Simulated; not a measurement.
## Geometry relaxation, with input and output: C$_{2}$H$_{7}$AlO (part 1 of 2)

C$_{2}$H$_{7}$AlO, computed with RKS PBE0-D4/def2-TZVP.

Figures and captions count atoms from 1; the log counts them from 0 in places.

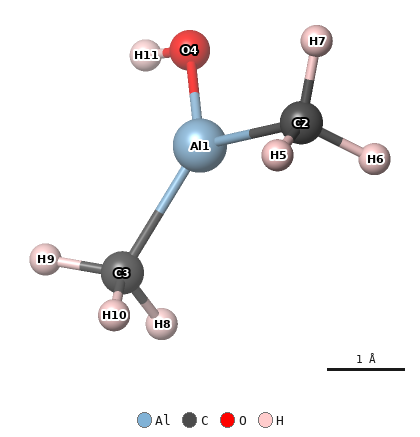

*The input geometry (ball-and-stick view, seen at a tilt; atoms are numbered from 1 in the order of the input). Sticks mark near contacts.*

Bond lengths as drawn: Al–C 1.95 to 1.96 Å, Al–O 1.71 Å, C–H 1.09 to 1.10 Å and H–O 0.96 Å.

## Input file
```yaml
crystal:
  periodic: [false, false, false]
  atoms:
    - {symbol: Al, position_ang: [-0.605337, 0.621337, -0.426932]}
    - {symbol: C, position_ang: [-0.022375, -0.312959, -2.031217]}
    - {symbol: C, position_ang: [-1.934060, -0.065312, 0.832207]}
    - {symbol: O, position_ang: [-0.003923, 2.209535, -0.239006]}
    - {symbol: H, position_ang: [0.094703, -1.387295, -1.862821]}
    - {symbol: H, position_ang: [-0.756968, -0.197608, -2.835773]}
    - {symbol: H, position_ang: [0.926697, 0.081210, -2.403198]}
    - {symbol: H, position_ang: [-2.934848, 0.296823, 0.570806]}
    - {symbol: H, position_ang: [-1.740771, 0.256028, 1.859952]}
    - {symbol: H, position_ang: [-1.982090, -1.158149, 0.826188]}
    - {symbol: H, position_ang: [-0.269439, 2.780495, 0.479539]}
basis:
  gaussian: {orbitals: def2-TZVP}
hamiltonian: {xc: pbe0, dispersion: d4}
relax: {f_tol: 0.005, max_steps: 200}
```

Launched with:
```bash
dft run in.yaml --threads 8 --pin off --events-out ev --progress --plain --max-ram 19148MiB
```

## What the program printed
```
Functional definition: PBE0
  name "PBE0"
  cite "Adamo & Barone, J. Chem. Phys. 110, 6158 (1999) doi:10.1063/1.478522"
  cite "Perdew, Burke & Ernzerhof, Phys. Rev. Lett. 77, 3865 (1996) doi:10.1103/PhysRevLett.77.3865"
  parent pbe
  parameter a = 0.25
  parameter kappa = 0.804
  parameter beta = 0.06672455060314922
  exchange = (1 - a)*pbe_x(kappa = kappa, mu = beta*pi^2/3) + a*exact_x
  correlation = pbe_c(beta = beta)
1098 factors; their error is unknown
mean field evaluation 1: about -10812.9260 eV, gradient 8.8e1 eV
mean field evaluation 2: about -10799.6928 eV, gradient 1.2e2 eV
mean field evaluation 4: about -10828.0355 eV, gradient 4.8e0 eV
mean field evaluation 8: about -10828.0880 eV, gradient 3.8e-2 eV
mean field evaluation 16: about -10828.0969 eV, gradient 4.3e-5 eV
mean field -10828.09693258 eV, -397.9252227246 hartree, gradient 4.3e-5 eV, S^2 0.000000; 0 other end points of the search recorded, 0 dependent functions left out
the calculation of the forces begins
reference -10828.09696630 eV, -397.9252239637 hartree; 20, 20 occupied and 152, 152 virtual orbitals, 1098 factors
relax step   1: F+E_penalty+E_count = -10828.23657025 eV  Δ(F+E_penalty+E_count) = +0.000e0 eV  max|allowed force component| = 1.650e-1 eV/Å  Δτ_max = 0.0000 Å  (26 SCF iters, accepted)
these checks for a lower state are left out or cut short: starts, cluster_reference, orbital_swaps, neighbouring_geometries, increment
1098 factors; their error is unknown
mean field -10828.10077288 eV, -397.9253638529 hartree, gradient 1.5e-5 eV, S^2 0.000000; 0 other end points of the search recorded, 0 dependent functions left out
[... from here on the field's lines of each further geometry are left out, up to the last ...]
relax step   2: F+E_penalty+E_count = -10828.24034223 eV  Δ(F+E_penalty+E_count) = -3.772e-3 eV  max|allowed force component| = 1.151e-1 eV/Å  Δτ_max = 0.0570 Å  (29 SCF iters, accepted)
relax step   3: F+E_penalty+E_count = -10828.24135786 eV  Δ(F+E_penalty+E_count) = -1.016e-3 eV  max|allowed force component| = 6.003e-2 eV/Å  Δτ_max = 0.0141 Å  (31 SCF iters, accepted)
relax step   4: F+E_penalty+E_count = -10828.24151843 eV  Δ(F+E_penalty+E_count) = -1.606e-4 eV  max|allowed force component| = 3.813e-2 eV/Å  Δτ_max = 0.0059 Å  (31 SCF iters, accepted)
relax step   5: F+E_penalty+E_count = -10828.24170138 eV  Δ(F+E_penalty+E_count) = -1.829e-4 eV  max|allowed force component| = 1.418e-2 eV/Å  Δτ_max = 0.0169 Å  (30 SCF iters, accepted)
relax step   6: F+E_penalty+E_count = -10828.24179898 eV  Δ(F+E_penalty+E_count) = -9.760e-5 eV  max|allowed force component| = 2.136e-2 eV/Å  Δτ_max = 0.0150 Å  (30 SCF iters, accepted)
relax step   7: F+E_penalty+E_count = -10828.24187597 eV  Δ(F+E_penalty+E_count) = -7.700e-5 eV  max|allowed force component| = 7.904e-2 eV/Å  Δτ_max = 0.0658 Å  (29 SCF iters, accepted)
relax step   8: F+E_penalty+E_count = -10828.24216293 eV  Δ(F+E_penalty+E_count) = -2.870e-4 eV  max|allowed force component| = 4.297e-2 eV/Å  Δτ_max = 0.0084 Å  (31 SCF iters, accepted)
relax step   9: F+E_penalty+E_count = -10828.24244013 eV  Δ(F+E_penalty+E_count) = -2.772e-4 eV  max|allowed force component| = 2.257e-3 eV/Å  Δτ_max = 0.0220 Å  (30 SCF iters, accepted)
relax step  10: F+E_penalty+E_count = -10828.24270575 eV  Δ(F+E_penalty+E_count) = -2.656e-4 eV  max|allowed force component| = 2.063e-2 eV/Å  Δτ_max = 0.0537 Å  (29 SCF iters, accepted)
relax step  11: F+E_penalty+E_count = -10828.23540275 eV  Δ(F+E_penalty+E_count) = +7.303e-3 eV  max|allowed force component| = 3.507e-1 eV/Å  Δτ_max = 0.1477 Å  (28 SCF iters, rejected (line search))
relax step  12: F+E_penalty+E_count = -10828.24216955 eV  Δ(F+E_penalty+E_count) = +5.362e-4 eV  max|allowed force component| = 4.766e-2 eV/Å  Δτ_max = 0.0116 Å  (30 SCF iters, rejected (line search))
relax step  13: F+E_penalty+E_count = -10828.24281941 eV  Δ(F+E_penalty+E_count) = -1.137e-4 eV  max|allowed force component| = 4.971e-3 eV/Å  Δτ_max = 0.0056 Å  (31 SCF iters, accepted)
relax step  14: F+E_penalty+E_count = -10828.24291382 eV  Δ(F+E_penalty+E_count) = -9.441e-5 eV  max|allowed force component| = 6.191e-3 eV/Å  Δτ_max = 0.0157 Å  (30 SCF iters, accepted)
relax step  15: F+E_penalty+E_count = -10828.24064089 eV  Δ(F+E_penalty+E_count) = +2.273e-3 eV  max|allowed force component| = 2.266e-1 eV/Å  Δτ_max = 0.1345 Å  (28 SCF iters, rejected (line search))
relax step  16: F+E_penalty+E_count = -10828.24302337 eV  Δ(F+E_penalty+E_count) = -1.095e-4 eV  max|allowed force component| = 1.015e-2 eV/Å  Δτ_max = 0.0200 Å  (30 SCF iters, accepted)
relax step  17: F+E_penalty+E_count = -10828.24299516 eV  Δ(F+E_penalty+E_count) = +2.821e-5 eV  max|allowed force component| = 7.864e-2 eV/Å  Δτ_max = 0.0737 Å  (29 SCF iters, rejected (line search))
relax step  18: F+E_penalty+E_count = -10828.24320122 eV  Δ(F+E_penalty+E_count) = -1.778e-4 eV  max|allowed force component| = 5.895e-3 eV/Å  Δτ_max = 0.0355 Å  (29 SCF iters, accepted)
relax step  19: F+E_penalty+E_count = -10828.24332406 eV  Δ(F+E_penalty+E_count) = -1.228e-4 eV  max|allowed force component| = 2.451e-2 eV/Å  Δτ_max = 0.0366 Å  (29 SCF iters, accepted)
relax step  20: F+E_penalty+E_count = -10828.24335759 eV  Δ(F+E_penalty+E_count) = -3.353e-5 eV  max|allowed force component| = 3.665e-2 eV/Å  Δτ_max = 0.0259 Å  (29 SCF iters, accepted)
relax step  21: F+E_penalty+E_count = -10828.24335684 eV  Δ(F+E_penalty+E_count) = +7.537e-7 eV  max|allowed force component| = 3.850e-2 eV/Å  Δτ_max = 0.0218 Å  (29 SCF iters, rejected (line search))
relax step  22: F+E_penalty+E_count = -10828.24344454 eV  Δ(F+E_penalty+E_count) = -8.695e-5 eV  max|allowed force component| = 1.438e-2 eV/Å  Δτ_max = 0.0107 Å  (30 SCF iters, accepted)
relax step  23: F+E_penalty+E_count = -10828.24349528 eV  Δ(F+E_penalty+E_count) = -5.074e-5 eV  max|allowed force component| = 1.203e-2 eV/Å  Δτ_max = 0.0212 Å  (30 SCF iters, accepted)
relax step  24: F+E_penalty+E_count = -10828.24354512 eV  Δ(F+E_penalty+E_count) = -4.985e-5 eV  max|allowed force component| = 1.119e-2 eV/Å  Δτ_max = 0.0152 Å  (30 SCF iters, accepted)
relax step  25: F+E_penalty+E_count = -10828.24356637 eV  Δ(F+E_penalty+E_count) = -2.125e-5 eV  max|allowed force component| = 1.942e-2 eV/Å  Δτ_max = 0.0301 Å  (29 SCF iters, accepted)
relax step  26: F+E_penalty+E_count = -10828.24358359 eV  Δ(F+E_penalty+E_count) = -1.722e-5 eV  max|allowed force component| = 8.703e-3 eV/Å  Δτ_max = 0.0042 Å  (31 SCF iters, accepted)
relax step  27: F+E_penalty+E_count = -10828.24359440 eV  Δ(F+E_penalty+E_count) = -1.081e-5 eV  max|allowed force component| = 2.554e-3 eV/Å  Δτ_max = 0.0080 Å  (31 SCF iters, accepted)
the calculation of the forces begins
reference -10828.10391553 eV, -397.9254793431 hartree; 20, 20 occupied and 152, 152 virtual orbitals, 1098 factors
relax step  28: F+E_penalty+E_count = -10828.24360161 eV  Δ(F+E_penalty+E_count) = -7.217e-6 eV  max|allowed force component| = 1.488e-3 eV/Å  Δτ_max = 0.0135 Å  (30 SCF iters, accepted)
1098 factors; their error is unknown
mean field evaluation 224: about -10828.1039 eV, gradient 3.1e-5 eV
```

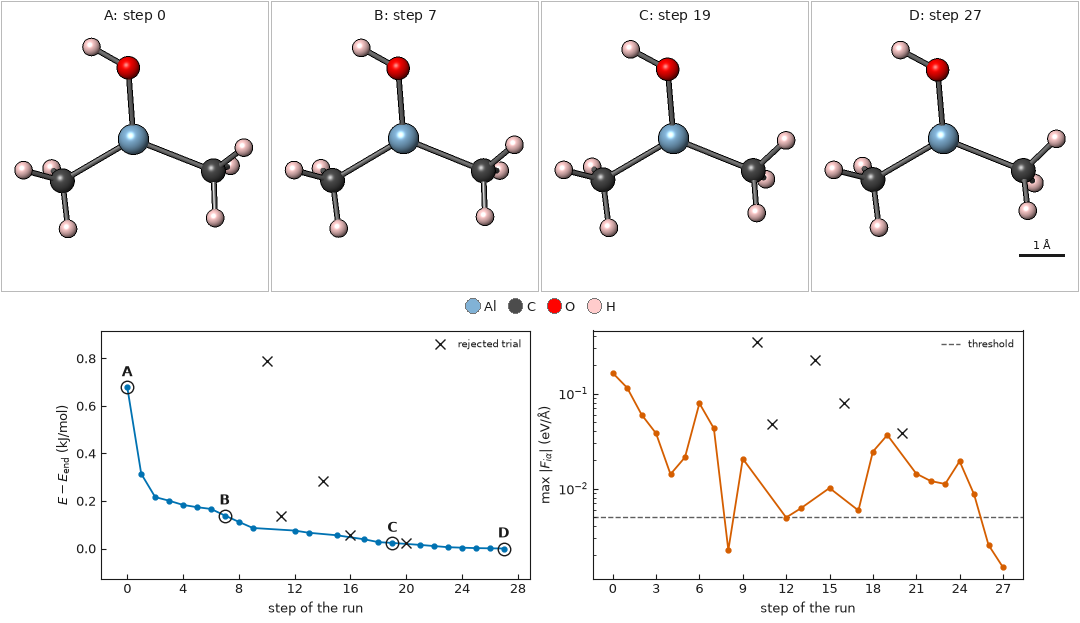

*Frames of the relaxation (ball-and-stick view, seen at a tilt) above the curves, on which the letters mark them (the first geometry is step 0 here and step 1 in the log).*

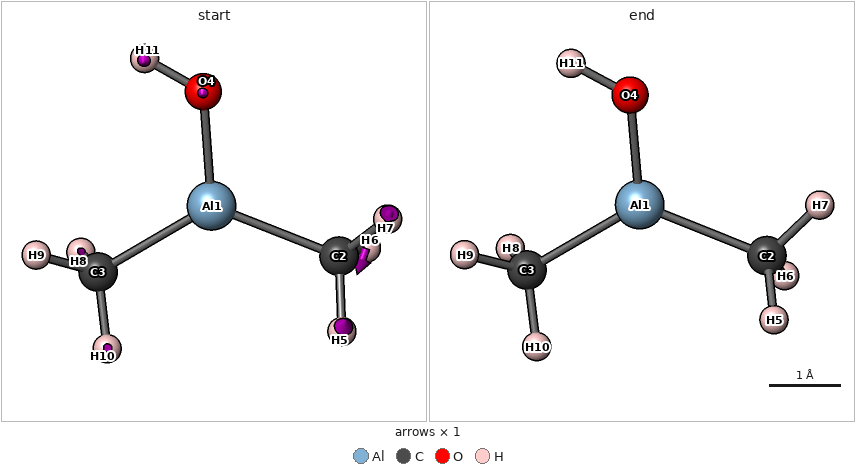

*Before (left) and after (right) the relaxation, at one scale (ball-and-stick view, seen at a tilt). The pink arrows give the displacements, at true length.*

The atom that moves furthest after the best rigid fit is H6 (0.42 Å). By element the largest moves are H 0.42 Å, O 0.14 Å, C 0.07 Å, Al 0.03 Å. After 27 geometry steps the energy has fallen by 0.68 kJ/mol. Largest force component: 0.16 eV/Å at the start, 0.0015 eV/Å at the end. The line search rejected the trial steps at points 10, 11, 14, 16, 20 (counted from 0) and went back. (Atoms are counted from 1 in the order of the input.)

```
mean field -10828.10388195 eV, -397.9254781093 hartree, gradient 4.7e-5 eV, S^2 0.000000; 1 other end points of the search recorded, 0 dependent functions left out
the calculation of the forces begins
reference -10828.10391553 eV, -397.9254793431 hartree; 20, 20 occupied and 152, 152 virtual orbitals, 1098 factors
Total energy: -10828.24363519 eV, -397.9306139461 hartree
Atom 0 at    -0.627098     0.639963    -0.442270 Å, force     0.000410     0.000567     0.000020 eV/Å
Atom 1 at    -0.030480    -0.304973    -2.034335 Å, force    -0.000664    -0.000736     0.000368 eV/Å
Atom 2 at    -1.986161    -0.035058     0.788172 Å, force    -0.000099     0.000223    -0.000100 eV/Å
Atom 3 at     0.100345     2.156078    -0.161290 Å, force    -0.001149    -0.001488    -0.000473 eV/Å
Atom 4 at     0.458544    -1.249395    -1.772873 Å, force    -0.000065     0.000834    -0.000483 eV/Å
Atom 5 at    -0.872971    -0.563844    -2.683925 Å, force     0.000923     0.000187     0.000364 eV/Å
Atom 6 at     0.677340     0.287399    -2.618330 Å, force     0.000002    -0.000342    -0.000280 eV/Å
Atom 7 at    -2.975118     0.352903     0.518708 Å, force    -0.000175    -0.000040     0.000010 eV/Å
Atom 8 at    -1.801141     0.263720     1.823884 Å, force     0.000086    -0.000049    -0.000031 eV/Å
Atom 9 at    -2.056725    -1.126140     0.760339 Å, force     0.000056    -0.000054    -0.000032 eV/Å
Atom 10 at    -0.114946     2.703452     0.591663 Å, force     0.000675     0.000897     0.000638 eV/Å
Dipole moment:    -0.181823    -0.063598     0.194717 e Å
```

## Trajectory as extended XYZ (Å, eV, eV/Å), 28 frames, from step=1 to step=28
```
11
Properties=species:S:1:pos:R:3:forces:R:3 step=1 energy=-10828.23657
Al   -0.6053    0.6213   -0.4269   -0.1650   0.1608  -0.1050
C    -0.0224   -0.3130   -2.0312    0.0875  -0.0287   0.0540
C    -1.9341   -0.0653    0.8322    0.0680  -0.0429   0.0418
O    -0.0039    2.2095   -0.2390    0.0139  -0.1084   0.0084
H     0.0947   -1.3873   -1.8628    0.0035  -0.0053  -0.0162
H    -0.7570   -0.1976   -2.8358   -0.0176   0.0125   0.0249
H     0.9267    0.0812   -2.4032   -0.0042  -0.0060  -0.0085
H    -2.9348    0.2968    0.5708    0.0161   0.0177  -0.0196
H    -1.7408    0.2560    1.8600   -0.0114  -0.0068   0.0017
H    -1.9821   -1.1581    0.8262    0.0018   0.0084   0.0062
H    -0.2694    2.7805    0.4795    0.0074  -0.0013   0.0124
11
Properties=species:S:1:pos:R:3:forces:R:3 step=2 energy=-10828.24034
Al   -0.6490    0.6423   -0.4569    0.1151   0.0255   0.0765
C    -0.0220   -0.3124   -2.0327   -0.0136   0.0175  -0.0011
C    -1.9390   -0.0638    0.8310   -0.0118   0.0106  -0.0243
O     0.0061    2.2042   -0.2327   -0.0573  -0.0668  -0.0284
H     0.1069   -1.3834   -1.8505   -0.0156   0.0148   0.0100
H    -0.7518   -0.2160   -2.8442    0.0061  -0.0203  -0.0259
H     0.9253    0.0891   -2.4014   -0.0155   0.0111   0.0077
H    -2.9465    0.2890    0.5828   -0.0218  -0.0126   0.0207
H    -1.7344    0.2598    1.8559    0.0065   0.0126  -0.0206
H    -1.9748   -1.1570    0.8261    0.0019   0.0123  -0.0162
H    -0.2491    2.7720    0.4923    0.0061  -0.0047   0.0016
11
Properties=species:S:1:pos:R:3:forces:R:3 step=3 energy=-10828.24136
Al   -0.6383    0.6373   -0.4493    0.0271   0.0503   0.0159
C    -0.0225   -0.3121   -2.0322    0.0069   0.0064   0.0077
C    -1.9389   -0.0635    0.8302    0.0044  -0.0007  -0.0075
O     0.0027    2.2055   -0.2353   -0.0274  -0.0600  -0.0095
H     0.1073   -1.3829   -1.8507   -0.0051   0.0036   0.0020
H    -0.7544   -0.2164   -2.8420   -0.0004  -0.0090  -0.0068
H     0.9231    0.0908   -2.4033   -0.0074   0.0039   0.0023
H    -2.9457    0.2900    0.5802   -0.0054  -0.0032   0.0064
H    -1.7362    0.2604    1.8552    0.0011   0.0040  -0.0069
H    -1.9761   -1.1565    0.8248    0.0014   0.0057  -0.0053
H    -0.2495    2.7715    0.4922    0.0047  -0.0011   0.0017
11
Properties=species:S:1:pos:R:3:forces:R:3 step=4 energy=-10828.24152
Al   -0.6386    0.6378   -0.4494    0.0119   0.0348   0.0041
C    -0.0230   -0.3116   -2.0320    0.0032   0.0054   0.0024
C    -1.9398   -0.0627    0.8290    0.0008   0.0004  -0.0056
O     0.0026    2.2049   -0.2355   -0.0160  -0.0381  -0.0005
H     0.1116   -1.3813   -1.8477   -0.0010   0.0005   0.0009
H    -0.7561   -0.2220   -2.8415    0.0000  -0.0065  -0.0011
H     0.9202    0.0948   -2.4052   -0.0038   0.0016   0.0010
H    -2.9475    0.2897    0.5804   -0.0005  -0.0018   0.0033
H    -1.7363    0.2613    1.8537    0.0004   0.0014  -0.0016
H    -1.9760   -1.1557    0.8231    0.0010   0.0019  -0.0017
H    -0.2454    2.7690    0.4948    0.0041   0.0005  -0.0011
11
Properties=species:S:1:pos:R:3:forces:R:3 step=5 energy=-10828.24170
Al   -0.6409    0.6399   -0.4509   -0.0045  -0.0043  -0.0081
C    -0.0240   -0.3106   -2.0319   -0.0063   0.0022  -0.0113
C    -1.9425   -0.0609    0.8261   -0.0075   0.0033  -0.0033
O     0.0048    2.2026   -0.2340    0.0018   0.0080   0.0142
H     0.1247   -1.3771   -1.8398    0.0044   0.0010  -0.0005
H    -0.7615   -0.2378   -2.8394    0.0043  -0.0031   0.0097
H     0.9122    0.1055   -2.4117   -0.0009  -0.0028  -0.0002
H    -2.9515    0.2899    0.5810    0.0050  -0.0003  -0.0009
H    -1.7370    0.2626    1.8505   -0.0001  -0.0020   0.0049
H    -1.9768   -1.1539    0.8187    0.0002  -0.0036   0.0027
H    -0.2359    2.7639    0.5011    0.0036   0.0016  -0.0072
11
Properties=species:S:1:pos:R:3:forces:R:3 step=6 energy=-10828.24180
Al   -0.6417    0.6411   -0.4514   -0.0087  -0.0169  -0.0100
C    -0.0246   -0.3100   -2.0319   -0.0072  -0.0009  -0.0166
C    -1.9445   -0.0598    0.8241   -0.0083   0.0032  -0.0010
O     0.0084    2.2009   -0.2312    0.0067   0.0214   0.0162
H     0.1373   -1.3738   -1.8342    0.0052   0.0047  -0.0016
H    -0.7672   -0.2513   -2.8360    0.0069  -0.0016   0.0148
H     0.9050    0.1142   -2.4190   -0.0026  -0.0050   0.0002
H    -2.9536    0.2917    0.5803    0.0051   0.0007  -0.0027
H    -1.7383    0.2621    1.8489   -0.0002  -0.0026   0.0053
H    -1.9793   -1.1527    0.8151   -0.0001  -0.0044   0.0033
H    -0.2300    2.7616    0.5049    0.0032   0.0015  -0.0078
11
Properties=species:S:1:pos:R:3:forces:R:3 step=7 energy=-10828.24188
Al   -0.6420    0.6441   -0.4518   -0.0168  -0.0361  -0.0097
C    -0.0261   -0.3083   -2.0320    0.0010  -0.0420  -0.0738
C    -1.9529   -0.0553    0.8162   -0.0050   0.0001   0.0075
O     0.0248    2.1939   -0.2184    0.0147   0.0408   0.0144
H     0.1937   -1.3599   -1.8120   -0.0068   0.0790  -0.0236
H    -0.7939   -0.3085   -2.8176    0.0662   0.0007   0.0740
H     0.8732    0.1516   -2.4535   -0.0556  -0.0390   0.0198
H    -2.9604    0.3019    0.5749    0.0034   0.0039  -0.0069
H    -1.7455    0.2586    1.8434   -0.0012  -0.0037   0.0019
H    -1.9924   -1.1481    0.8003   -0.0010  -0.0027   0.0033
H    -0.2068    2.7541    0.5202    0.0010  -0.0010  -0.0068
11
Properties=species:S:1:pos:R:3:forces:R:3 step=8 energy=-10828.24216
Al   -0.6400    0.6422   -0.4503   -0.0075  -0.0123  -0.0064
C    -0.0252   -0.3089   -2.0318    0.0021  -0.0226  -0.0430
C    -1.9515   -0.0564    0.8179   -0.0029  -0.0002   0.0027
O     0.0227    2.1954   -0.2198    0.0062   0.0163   0.0098
H     0.1882   -1.3617   -1.8171   -0.0034   0.0411  -0.0111
H    -0.7914   -0.3005   -2.8170    0.0332  -0.0012   0.0414
H     0.8764    0.1461   -2.4512   -0.0298  -0.0185   0.0118
H    -2.9577    0.3027    0.5738    0.0024   0.0024  -0.0038
H    -1.7456    0.2580    1.8452   -0.0008  -0.0022   0.0014
H    -1.9929   -1.1491    0.8026   -0.0004  -0.0016   0.0023
H    -0.2115    2.7562    0.5175    0.0009  -0.0011  -0.0051
```

Run time: the PBE0-D4/def2-TZVP relaxation behind this (11 atoms in its input) took 32 s of wall time on 8 threads of Arm Neoverse V1. The host was shared with other jobs. The program was a development build.
